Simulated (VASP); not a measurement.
# RuS2 (Laurite): accuracy against cost in the k-mesh and plane-wave cutoff, part 4 of 4

How sensitive are energy, pressure and forces of RuS2 (Laurite) to the k-mesh and plane-wave cutoff? The series runs use r2SCAN. The start is a cell from a database of measured crystal structures.

VASP 6.6.1; r2SCAN; plane waves and PAW (Ru_pv, S).

Still holding for the runs below: This run has no spin polarisation, although Ru can carry a moment. Spin-orbit coupling is off here; it would split degenerate levels.

So far. Step 16 (Plane-wave cutoff: ENCUT = 410): Against the run before the energy moves by -0.11 meV an atom and the pressure by +0.35 GPa, after 14 cycles in 52 s.

### 17. Plane-wave cutoff: ENCUT = 520

INCAR reads:

```
SYSTEM = RuS2
PREC = Accurate
ENCUT = 520
EDIFF = 1E-06
NELM = 100
ISMEAR = -1
SIGMA = 0.05
LREAL = .FALSE.
ALGO = Normal
METAGGA = R2SCAN
LASPH = .TRUE.
NBANDS = 64
LORBIT = 11
LWAVE = .FALSE.
LCHARG = .FALSE.
KPAR = 8
ISIF = 2
```

POSCAR reads:

```
RuS2
1.0
    5.6106000000      0.0000000000      0.0000000000
    0.0000000000      5.6106000000      0.0000000000
    0.0000000000      0.0000000000      5.6106000000
Ru S
4 8
Direct
    0.0000000000      0.0000000000      0.0000000000
    0.5000000000      0.0000000000      0.5000000000
    0.5000000000      0.5000000000      0.0000000000
    0.0000000000      0.5000000000      0.5000000000
    0.3883100000      0.3883100000      0.3883100000
    0.1116900000      0.6116900000      0.8883100000
    0.8883100000      0.1116900000      0.6116900000
    0.6116900000      0.8883100000      0.1116900000
    0.6116900000      0.6116900000      0.6116900000
    0.8883100000      0.3883100000      0.1116900000
    0.1116900000      0.8883100000      0.3883100000
    0.3883100000      0.1116900000      0.8883100000
```

KPOINTS reads:

```
Automatic mesh
0
Gamma
4 4 4
0 0 0
```

PAW data sets: Ru_pv and S (PBE family, release 64).

Started as:

```console
$ mpirun -np 8 vasp_std
```

Log:

```text
[... set-up lines as in an earlier step ...]
 entering main loop
       N       E                     dE             d eps       ncg     rms          rms(c)
DAV:   1     0.936348496324E+03    0.93635E+03   -0.58105E+04  1528   0.164E+03
DAV:   2    -0.127032186165E+03   -0.10634E+04   -0.10282E+04  1560   0.440E+02
DAV:   3    -0.202595412599E+03   -0.75563E+02   -0.73777E+02  1736   0.106E+02
DAV:   4    -0.204752230651E+03   -0.21568E+01   -0.21427E+01  1616   0.177E+01
[...]
DAV:  12    -0.174194206642E+03   -0.28777E-04   -0.26857E-04  1544   0.899E-02    0.320E-02
DAV:  13    -0.174194209752E+03   -0.31097E-05   -0.25359E-05  1664   0.201E-02    0.262E-02
DAV:  14    -0.174194208950E+03    0.80188E-06   -0.56975E-06  1296   0.116E-02
   1 F= -.17419421E+03 E0= -.17419420E+03  d E =-.131975E-04
```

It took 64 s on 8 MPI ranks of AMD EPYC 9R45, shared host; peak memory 2.7 GiB.

OUTCAR, selected parts (step 17):

```text
  Total        2.1837174      2.1837174      2.1837174     -0.0000000      0.0000000      0.0000000
  in kB       19.8097549     19.8097549     19.8097549     -0.0000000      0.0000000      0.0000000
  external PRESSURE =      19.8097549 kB  Pullay stress =       0.0000000 kB

 POSITION                                       TOTAL-FORCE (eV/Angst)
 -----------------------------------------------------------------------------------
      0.00000      0.00000      0.00000         0.000000     -0.000000      0.000000
      2.80530      0.00000      2.80530         0.000000     -0.000000      0.000000
      2.80530      2.80530      0.00000         0.000000     -0.000000      0.000000
      0.00000      2.80530      2.80530         0.000000     -0.000000      0.000000
      2.17865      2.17865      2.17865        -0.012869     -0.012869     -0.012869
      0.62665      3.43195      4.98395         0.012869      0.012869     -0.012869
      4.98395      0.62665      3.43195        -0.012869      0.012869      0.012869
      3.43195      4.98395      0.62665         0.012869     -0.012869      0.012869
      3.43195      3.43195      3.43195         0.012869      0.012869      0.012869
      4.98395      2.17865      0.62665        -0.012869     -0.012869      0.012869
      0.62665      4.98395      2.17865         0.012869     -0.012869     -0.012869
      2.17865      0.62665      4.98395        -0.012869      0.012869     -0.012869
 -----------------------------------------------------------------------------------
    total drift:                                0.000000     -0.000000     -0.000000

  FREE ENERGIE OF THE ION-ELECTRON SYSTEM (eV)
  ---------------------------------------------------
  free  energy   TOTEN  =      -174.1942089502 eV

  energy  without entropy=     -174.1941957527  energy(sigma->0) =     -174.19420235

[... 1 part as in an earlier step ...]

[... 2 further parts left out ...]
[key lines of the parts left out:]
E-fermi :   9.3581
```

Against the run before the energy moves by -0.53 meV an atom and the pressure by +0.20 GPa, after 14 cycles in 64 s.

### 18. The plane-wave cutoff series as a table

This step: convergence of r2SCAN results with the cutoff; plane waves and PAW (VASP 6.6.1).

This step runs nothing: it gathers the runs above.

Differences are taken from the run with ENCUT = 520. Results of the series, by row:

```tsv
setting	status	energy less the reference (meV/atom)	pressure (GPa)	largest force difference (meV/Å)	gap (eV)	SCF cycles	wall time (s)
ENCUT = 160	converged	861.3	-158.7	91.05	1.114	14	14.4
ENCUT = 190	converged	195.4	-51.53	3.165	0.992	14	21
ENCUT = 230	converged	48.92	-8.036	18.78	0.9478	14	22
ENCUT = 260	converged	8.399	-0.1411	20.38	0.9285	14	25
ENCUT = 300	converged	0.1918	1.455	12.15	0.9296	14	27
ENCUT = 340	converged	0.641	1.437	3.428	0.9332	14	40
ENCUT = 410	converged	0.5264	1.784	1.016	0.9349	14	52
ENCUT = 520	converged	0	1.981	0	0.9358	14	64
```

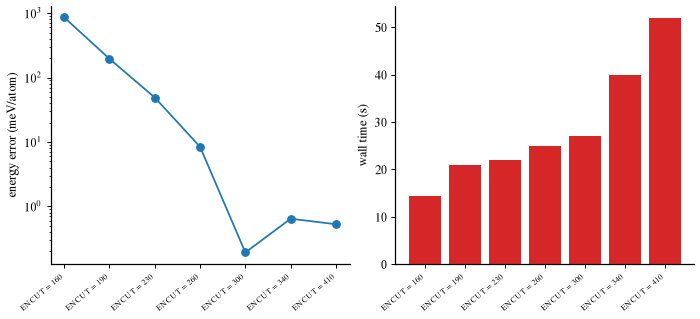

The energy error in size, against the reference run (errors under 0.01 are drawn at 0.01), and the wall time by setting.

### 19. Summary of results

```json
{
  "k-mesh from which the energy stays within 10 meV/atom of the reference": "3 3 3",
  "k-mesh from which the energy stays within 1 meV/atom of the reference": "3 3 3",
  "k-mesh from which the pressure stays within 0.2 GPa of the reference": "3 3 3",
  "spread of the pressure over the k-mesh": "10.5 GPa",
  "spread of the energy over the k-mesh": "444 meV/atom",
  "plane-wave cutoff from which the energy stays within 10 meV/atom of the reference": "ENCUT = 260",
  "plane-wave cutoff from which the energy stays within 1 meV/atom of the reference": "ENCUT = 300",
  "plane-wave cutoff from which the pressure stays within 0.2 GPa of the reference": "ENCUT = 410",
  "spread of the pressure over the plane-wave cutoff": "161 GPa",
  "spread of the energy over the plane-wave cutoff": "861 meV/atom"
}
```

**Reading.** From 3 3 3 on, the energy stays within 1 meV an atom of the reference, at 22 % of its time. The pressure holds within 0.2 GPa from 3 3 3 on. The energy swings above and below the reference, since the sum over k-points is not variational. The gap in the table jumps with the points that each mesh happens to hold, and is no measure of convergence. From ENCUT = 300 on, the energy stays within 1 meV an atom of the reference, at 42 % of its time. The pressure holds within 0.2 GPa from ENCUT = 410 on. These cutoffs are 0.6 to 2 times the default of the data sets, about 260 eV; at the default the run is off by +8.4 meV an atom, -2.12 GPa, 20.4 meV/Å in forces, and at 1.3 times by +0.6 meV an atom, -0.54 GPa, 3.4 meV/Å in forces. Energy differences between like cells converge faster than these totals. Differences are taken from the run with 7 7 7, which is itself not the exact limit. The run at 1 1 1 is over 30 meV an atom or 2 GPa off and describes the material poorly. The runs at ENCUT = 160; ENCUT = 190; ENCUT = 230; ENCUT = 260 are over 30 meV an atom or 2 GPa off and describe the material poorly.

[Lines on the potential files, build, host, timing and source positions are cut from VASP's logs without a mark.]

[Logs are printed without paths, hosts, clocks, repeated set-up lines and the standing remarks that a program may print on its own settings, such as how far it seeks lower states.]

[Hosts, paths, dates, database ids (printed as entryN), source tags and the programs' standing remarks are cut or masked in the printed files.]

[A measured line is paired with the nearest computed mode of its activity, which favours agreement.]

[In band tables of VASP the shares of atoms and orbitals are scaled to a sum of 1 inside the atoms' spheres.]
